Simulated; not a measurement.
# Charge states of H_i in Li₂ZnCl₄

An H interstitial, placed at a bond centre next to Cl (H_i) in Li₂ZnCl₄ (Fd3̄m), in a supercell of 56 atoms, by r²SCAN, at geometries from PBEsol. Formation energies are given with chemical potentials of the pure elements. Each straight piece belongs to one charge state, whose charge is the slope; dots mark the transition levels.

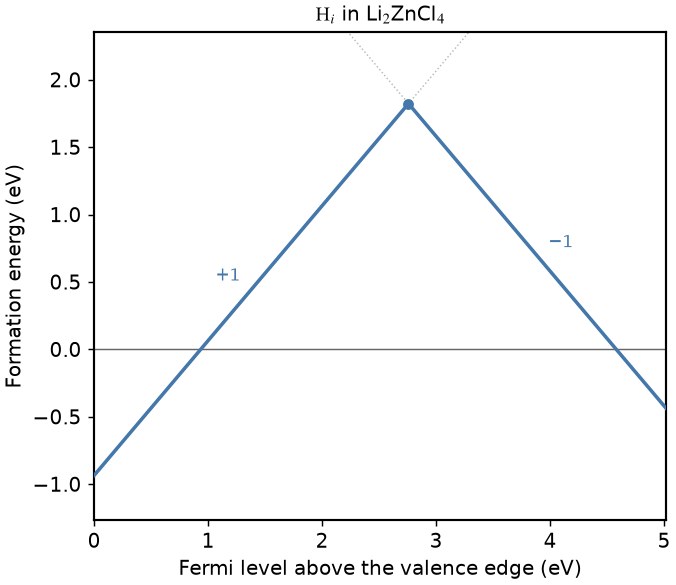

As the Fermi level rises through the gap, the lowest state goes +1 → −1. The transition level is ε(+1/−1) = 2.76 eV, counted from the valence edge. 0 is never the lowest state: the defect goes from +1 straight to −1, which is called negative-U behaviour.

| charge state | formation energy at the valence edge (eV) | at the conduction edge (eV) |
| --- | --- | --- |
| +1 | −0.93 | 4.09 |
| 0 | 2.60 | 2.60 |
| −1 | 4.58 | −0.44 |

Charge states from +1 to −1 were run. Only this site was run; in some charge states another one may be lower. The corrections for finite cell size reach 0.20 eV. The gap is 5.02 eV in r²SCAN, as a rule still less than the measured one. The chemical potential of H is that of the pure element; where a compound with the host's elements holds it more firmly, the true limit is lower, which raises all these energies alike and leaves the levels alone. Whether Li₂ZnCl₄ takes this structure at room conditions isn't tested here.

Values given without a source come from calculations.

Wall times in the study that this comes from, which may hold more runs than are used here, all on 4 threads of Arm Neoverse V1, shared host:

| run | level | formula | atoms | charge | k-mesh | cutoff | wall time |
| --- | --- | --- | --- | --- | --- | --- | --- |
| SCF | r2SCAN | Li16Zn8HCl32 | 57 | -1 | 1×1×1 | 500 eV | 36 s |
| SCF | r2SCAN, spin-polarised | Li16Zn8HCl32 | 57 | 0 | 1×1×1 | 500 eV | 1.8 min |
| SCF | r2SCAN | Li16Zn8HCl32 | 57 | +1 | 1×1×1 | 500 eV | 34 s |
| SCF | r2SCAN | Li2ZnCl4 | 56 | 0 | 1×1×1 | 500 eV | 23 s |
| SCF and bands | r2SCAN | Li2ZnCl4 | 14 | 0 | 5×5×5 | 500 eV | 23 s |
| place-levels (post-processing) | r2SCAN | Li16Zn8HCl32 | 57 | 0 | – | – | 0.25 s |

Each time is that of one step. Some steps read the files of earlier runs, which need not all be listed here.
